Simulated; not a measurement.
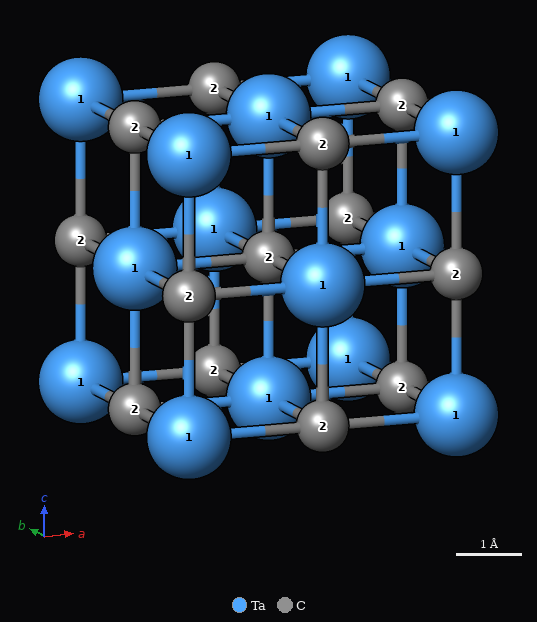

The input geometry (ball-and-stick view of the cell 4 times as large as that of the calculation, set on its symmetry axes, seen slightly off an axis; atoms are numbered from 1 in the order of the input).

Run report: TaC, elastic-constant calculation (part 1 of 2)

TaC (Fm-3m, 2 atoms in the cell), computed with DFT, PBEsol, plane waves, PAW, no spin polarisation.

The structure derives from an entry of the Crystallography Open Database. Figures and captions count atoms from 1; the log counts them from 0 in places.

## Input
```yaml
crystal:
  lattice:
    - [0.0, 2.22000097732, 2.22000097732]
    - [2.22000097732, 0.0, 2.22000097732]
    - [2.22000097732, 2.22000097732, 0.0]
  atoms:
    - { symbol: Ta, position: [0.0, 0.0, 0.0] }
    - { symbol: C, position: [0.5, 0.5, 0.5] }
kpoints:
  mp_grid: { grid: [16, 16, 16], shift: [0.5, 0.5, 0.5] }
scf:
  occupations: { method: fermi_dirac, width: 0.1 }
  eigensolver: { kind: davidson }
hamiltonian:
  xc: pbesol
  pseudopotentials: { kind: paw }
elastic:
  mode: clamped_ion
  stencil: four_point
  amplitude: 0.008
basis:
  precision: f64
```

Hardware: 1 thread of Intel Xeon (Granite Rapids), 32 GiB of memory available, shared host.

Launch command:
```bash
dft run input.yaml --threads 1 --pin off --max-ram 2048MiB --backend cpu --events-out ev --progress --plain --runs-dir out
```

## The program's output
```
Warning: crystal.symmetry: narrowed to the stabiliser of the k-point mesh — unitary ops 48 → 12; excluded 36 operations that carry a point of the 16×16×16 mesh (shift [0.5, 0.5, 0.5]) off the mesh (the run samples exactly the mesh kpoints.mp_grid names, as under crystal.symmetry.detect: false, and its converged state has the mesh's symmetry, not the crystal's; ε∞, the Born charges and the force constants of a linear response (`dielectric:` by the response, `phonons.method: dfpt`) are averaged over those of the crystal's operations that the state keeps within a tolerance, where `mesh_tensors`, `unaveraged_element` or `gamma_mean_max_change_ev_ang2` stands beside them; a row that `dielectric.field_direction` solves alone is averaged likewise, with nothing beside; a Γ-centred mesh of equal divisions is mapped onto itself by every operation and keeps the whole group, as does a half-shifted one under kpoints.further_shifts: images)
Engine: dft, x86_64-unknown-linux-gnu
Pseudopotentials: kind: paw
Pseudopotential: Ta, paw, valence charge 13, recommended cutoff 420 eV (normal), Ta.paw
Pseudopotential: C, paw, valence charge 4, recommended cutoff 420 eV (normal), C.paw
Functional definition: PBEsol
  exchange = pbesol_x
  correlation = pbesol_c
Crystal: 2 atoms, lattice volume = 21.882 Å³
Basis set: ecut = 420 eV, 411 PW (Γ)
Bands: 13, of which v1, the nominal top of the filled ones, is band 9 counted from 1 (8 counted from 0)
Symmetry: 12 space group operations
k-points: 408 of 4096
Non-local potential: Ta, projectors of the file, l = 0: 3, l = 1: 2, l = 2: 2, l = 3: 1
Non-local potential: C, projectors of the file, l = 0: 2, l = 1: 2, l = 2: 1
PAW form: soft (Blöchl's): semilocal exchange-correlation on the pseudo side does not see the compensation charge
PAW frozen core: Ta, regenerated for the run's functional, and the local potential with it (the file was generated under x = pbe(κ = 0.804, μ = 0.2195149727645171), c = pbe(β = 0.06672455060314922))
PAW frozen core: C, regenerated for the run's functional, and the local potential with it (the file was generated under x = pbe(κ = 0.804, μ = 0.2195149727645171), c = pbe(β = 0.06672455060314922))
PAW one-centre angular grid: Ta, 590 points (default); XC on 64 Gauss nodes
PAW one-centre angular grid: C, 110 points (default); XC on 64 Gauss nodes
Initial density: superposition of atomic densities (neutral atoms: chi_scale 0, normalization atom), corrected by the library's trained network
Initial wavefunctions: pseudopotential atomic-orbital guess
Functional: x = pbesol(κ = 0.804, μ = 0.12345679012345678), c = pbesol(β = 0.046)
SCF iter   1: F=—  HF=-10054.557796 eV  |F-HF|=—  |Δ(HF+E_count)|=         —  Δρ=8.93e-3  dr2=2.10e-2  ethr=1.77e-3  ⟨swp⟩=5.4  Hψ=20823  notcnv=0
preconditioner: auto → none  [metal: Δε(μ)=0.005 eV  Ē_g=10.377 eV  σ=0.100 eV  W_gap=0.01  n_scr=8 (ndim 8)  ℏωp=23.8 eV  f_vac=0.000  D(μ)=0.72/eV (n_scr^D=0)  sad-step TF]
SCF iter   2: F=—  HF=-10054.555193 eV  |F-HF|=—  |Δ(HF+E_count)|=   2.60e-3  Δρ=6.05e-3  dr2=1.01e-2  ethr=1.23e-4  ⟨swp⟩=2.0  Hψ=8940  notcnv=0
iter 3 solved again at ethr=1.24e-7 eV; its pass at ethr=5.96e-5 eV (dr2=2.11e-5 eV) is discarded
SCF iter   3: F=—  HF=-10054.552909 eV  |F-HF|=—  |Δ(HF+E_count)|=   2.28e-3  Δρ=4.91e-4  dr2=2.27e-5  ethr=1.24e-7  ⟨swp⟩=3.6  Hψ=21362  notcnv=0
SCF iter   4: F=—  HF=-10054.552903 eV  |F-HF|=—  |Δ(HF+E_count)|=   5.82e-6  Δρ=7.27e-5  dr2=5.83e-7  ethr=1.24e-7  ⟨swp⟩=2.6  Hψ=9224  notcnv=0
SCF iter   5: F=—  HF=-10054.552903 eV  |F-HF|=—  |Δ(HF+E_count)|=   5.44e-8  Δρ=1.18e-5  dr2=3.56e-8  ethr=3.43e-9  ⟨swp⟩=3.0  Hψ=10616  notcnv=0
SCF iter   6: F=—  HF=-10054.552903 eV  |F-HF|=—  |Δ(HF+E_count)|=   7.48e-9  Δρ=7.16e-7  dr2=2.71e-11  ethr=2.09e-10  ⟨swp⟩=3.0  Hψ=9977  notcnv=0
SCF iter   7: F=—  HF=-10054.552903 eV  |F-HF|=—  |Δ(HF+E_count)|=  6.73e-11  Δρ=1.41e-7  dr2=3.74e-12  ethr=1.00e-12  ⟨swp⟩=3.6  Hψ=11544  notcnv=0
SCF iter   8: F=-10054.552903 eV  HF=-10054.552903 eV  |F-HF|=3.64e-12  |Δ(HF+E_count)|=  3.64e-12  Δρ=2.29e-8  dr2=9.63e-14  ethr=1.00e-12  ⟨swp⟩=2.0  Hψ=8932  notcnv=0
the search or the solves at the SCF's close seem to have found levels that the self-consistency loop had missed (the run counts 1). By its estimate they hold under 1e-12 electrons; where the run keeps them, the occupations were computed again with them
SCF 1 converged in 8 iterations: F = -10054.552903 eV  dr2 = 9.63e-14
  Residual-converged pass: ⟨swp⟩=4.0  Hψ=14474  notcnv=0  max |occ|·‖R‖ = 9.9e-9 eV (tolerance 1.0e-8 eV)  dr2=7.42e-14  dr2_onsite=2.65e-15  max |Δocc| = 2.6e-8
  greatest PAW one-centre occupation: 1.000 electrons in one spin orbital (limit 2), on the Ta atom at site 0 (counted from 0), in its partial waves of l = 0
Crystal: 2 atoms, lattice volume = 21.532 Å³
Symmetry: 4 space group operations
k-points: 1088 of 4096
Initial density: handed on by an earlier stage of this run
Initial wavefunctions: those handed on with the density
iter 1 solved again at ethr=2.87e-5 eV; its pass at ethr=1.00e-1 eV (dr2=4.88e-3 eV) is discarded
SCF iter   1: F=—  HF=-10054.540350 eV  |F-HF|=—  |Δ(HF+E_count)|=         —  Δρ=4.97e-3  dr2=4.98e-3  ethr=2.87e-5  ⟨swp⟩=4.1  Hψ=69563  notcnv=0  defer=140
preconditioner: auto → none  [metal: Δε(μ)=0.004 eV  Ē_g=10.569 eV  σ=0.100 eV  W_gap=0.01  n_scr=8 (ndim 8)  ℏωp=24.0 eV  f_vac=0.000  D(μ)=0.67/eV (n_scr^D=0)]
SCF iter   2: F=—  HF=-10054.538839 eV  |F-HF|=—  |Δ(HF+E_count)|=   1.51e-3  Δρ=1.71e-3  dr2=5.83e-4  ethr=2.87e-5  ⟨swp⟩=2.1  Hψ=24229  notcnv=0  defer=42
iter 3 solved again at ethr=2.41e-8 eV; its pass at ethr=3.43e-6 eV (dr2=4.09e-6 eV) is discarded
SCF iter   3: F=—  HF=-10054.538700 eV  |F-HF|=—  |Δ(HF+E_count)|=   1.39e-4  Δρ=1.98e-4  dr2=4.11e-6  ethr=2.41e-8  ⟨swp⟩=2.9  Hψ=53566  notcnv=0  defer=1
SCF iter   4: F=—  HF=-10054.538700 eV  |F-HF|=—  |Δ(HF+E_count)|=   3.73e-7  Δρ=4.38e-5  dr2=2.98e-7  ethr=2.41e-8  ⟨swp⟩=3.0  Hψ=28445  notcnv=0  defer=2
SCF iter   5: F=—  HF=-10054.538700 eV  |F-HF|=—  |Δ(HF+E_count)|=   9.03e-9  Δρ=1.09e-5  dr2=2.20e-8  ethr=1.75e-9  ⟨swp⟩=2.1  Hψ=23897  notcnv=0  defer=1
SCF iter   6: F=—  HF=-10054.538700 eV  |F-HF|=—  |Δ(HF+E_count)|=   2.10e-9  Δρ=9.03e-7  dr2=8.03e-11  ethr=1.29e-10  ⟨swp⟩=3.0  Hψ=27511  notcnv=0
SCF iter   7: F=—  HF=-10054.538700 eV  |F-HF|=—  |Δ(HF+E_count)|=  1.27e-11  Δρ=1.10e-7  dr2=1.63e-12  ethr=1.00e-12  ⟨swp⟩=3.1  Hψ=27489  notcnv=0
SCF iter   8: F=—  HF=-10054.538700 eV  |F-HF|=—  |Δ(HF+E_count)|=  5.46e-12  Δρ=2.86e-8  dr2=1.20e-13  ethr=1.00e-12  ⟨swp⟩=2.0  Hψ=23775  notcnv=0
SCF iter   9: F=-10054.538700 eV  HF=-10054.538700 eV  |F-HF|=0.00e0  |Δ(HF+E_count)|=  3.64e-12  Δρ=2.53e-9  dr2=8.55e-16  ethr=1.00e-12  ⟨swp⟩=2.0  Hψ=23773  notcnv=0
SCF 2 converged in 9 iterations: F = -10054.538700 eV  dr2 = 8.55e-16
  Residual-converged pass: ⟨swp⟩=4.0  Hψ=36226  notcnv=0  max |occ|·‖R‖ = 1.0e-8 eV (tolerance 1.0e-8 eV)  dr2=4.12e-15  dr2_onsite=1.62e-16  max |Δocc| = 4.8e-8
Crystal: 2 atoms, lattice volume = 22.232 Å³
Basis set: ecut = 420 eV, 427 PW (Γ)
iter 1 solved again at ethr=8.20e-8 eV; its pass at ethr=1.00e-1 eV (dr2=1.39e-5 eV) is discarded
SCF iter   1: F=—  HF=-10054.540428 eV  |F-HF|=—  |Δ(HF+E_count)|=         —  Δρ=3.88e-4  dr2=1.80e-5  ethr=8.20e-8  ⟨swp⟩=4.1  Hψ=63438  notcnv=0  defer=18
preconditioner: auto → none  [metal: Δε(μ)=0.005 eV  Ē_g=10.264 eV  σ=0.100 eV  W_gap=0.01  n_scr=8 (ndim 8)  ℏωp=23.6 eV  f_vac=0.000  D(μ)=0.69/eV (n_scr^D=0)]
SCF iter   2: F=—  HF=-10054.540430 eV  |F-HF|=—  |Δ(HF+E_count)|=   1.58e-6  Δρ=1.68e-4  dr2=2.31e-6  ethr=8.20e-8  ⟨swp⟩=2.4  Hψ=24476  notcnv=0  defer=2
iter 3 solved again at ethr=8.94e-11 eV; its pass at ethr=1.36e-8 eV (dr2=1.52e-8 eV) is discarded
SCF iter   3: F=—  HF=-10054.540431 eV  |F-HF|=—  |Δ(HF+E_count)|=   1.54e-6  Δρ=2.76e-5  dr2=1.54e-8  ethr=8.94e-11  ⟨swp⟩=2.9  Hψ=53578  notcnv=0
SCF iter   4: F=—  HF=-10054.540431 eV  |F-HF|=—  |Δ(HF+E_count)|=   6.98e-8  Δρ=4.28e-6  dr2=1.42e-9  ethr=8.94e-11  ⟨swp⟩=3.0  Hψ=28004  notcnv=0  defer=1
SCF iter   5: F=—  HF=-10054.540431 eV  |F-HF|=—  |Δ(HF+E_count)|=   1.01e-9  Δρ=6.29e-7  dr2=3.92e-11  ethr=8.34e-12  ⟨swp⟩=2.9  Hψ=25194  notcnv=0
SCF iter   6: F=—  HF=-10054.540431 eV  |F-HF|=—  |Δ(HF+E_count)|=  2.00e-11  Δρ=4.86e-8  dr2=1.50e-13  ethr=1.00e-12  ⟨swp⟩=2.4  Hψ=24464  notcnv=0
SCF iter   7: F=-10054.540431 eV  HF=-10054.540431 eV  |F-HF|=9.09e-12  |Δ(HF+E_count)|=  9.09e-12  Δρ=6.09e-9  dr2=1.29e-15  ethr=1.00e-12  ⟨swp⟩=2.0  Hψ=23786  notcnv=0
SCF 3 converged in 7 iterations: F = -10054.540431 eV  dr2 = 1.29e-15
  Residual-converged pass: ⟨swp⟩=4.1  Hψ=37517  notcnv=0  max |occ|·‖R‖ = 1.0e-8 eV (tolerance 1.0e-8 eV)  dr2=1.87e-14  dr2_onsite=4.86e-16  max |Δocc| = 8.0e-9
Crystal: 2 atoms, lattice volume = 22.057 Å³
SCF iter   1: F=—  HF=-10054.549718 eV  |F-HF|=—  |Δ(HF+E_count)|=         —  Δρ=3.04e-5  dr2=9.49e-9  ethr=1.00e-12  ⟨swp⟩=6.9  Hψ=66695  notcnv=0  reapply=1
preconditioner: auto → none  [metal: Δε(μ)=0.009 eV  Ē_g=10.336 eV  σ=0.100 eV  W_gap=0.02  n_scr=8 (ndim 8)  ℏωp=23.7 eV  f_vac=0.000  D(μ)=0.71/eV (n_scr^D=0)]
SCF iter   2: F=—  HF=-10054.549718 eV  |F-HF|=—  |Δ(HF+E_count)|=   6.07e-8  Δρ=1.51e-5  dr2=1.93e-9  ethr=1.00e-12  ⟨swp⟩=3.8  Hψ=33087  notcnv=0
SCF iter   3: F=—  HF=-10054.549718 eV  |F-HF|=—  |Δ(HF+E_count)|=   2.04e-8  Δρ=8.12e-7  dr2=4.09e-12  ethr=1.00e-12  ⟨swp⟩=3.1  Hψ=29289  notcnv=0
SCF iter   4: F=-10054.549718 eV  HF=-10054.549718 eV  |F-HF|=5.46e-12  |Δ(HF+E_count)|=  5.82e-11  Δρ=6.61e-8  dr2=5.72e-14  ethr=1.00e-12  ⟨swp⟩=2.0  Hψ=23784  notcnv=0
SCF 4 converged in 4 iterations: F = -10054.549718 eV  dr2 = 5.72e-14
  Residual-converged pass: ⟨swp⟩=4.0  Hψ=36600  notcnv=0  max |occ|·‖R‖ = 1.0e-8 eV (tolerance 1.0e-8 eV)  dr2=5.76e-14  dr2_onsite=1.48e-15  max |Δocc| = 5.1e-10
Crystal: 2 atoms, lattice volume = 21.707 Å³
```

Run time: the run behind this (2 atoms in its input) took 70 s (wall time) on one thread of Intel Xeon 6975P-C (Granite Rapids). The machine was shared with other jobs. The program was a development build.
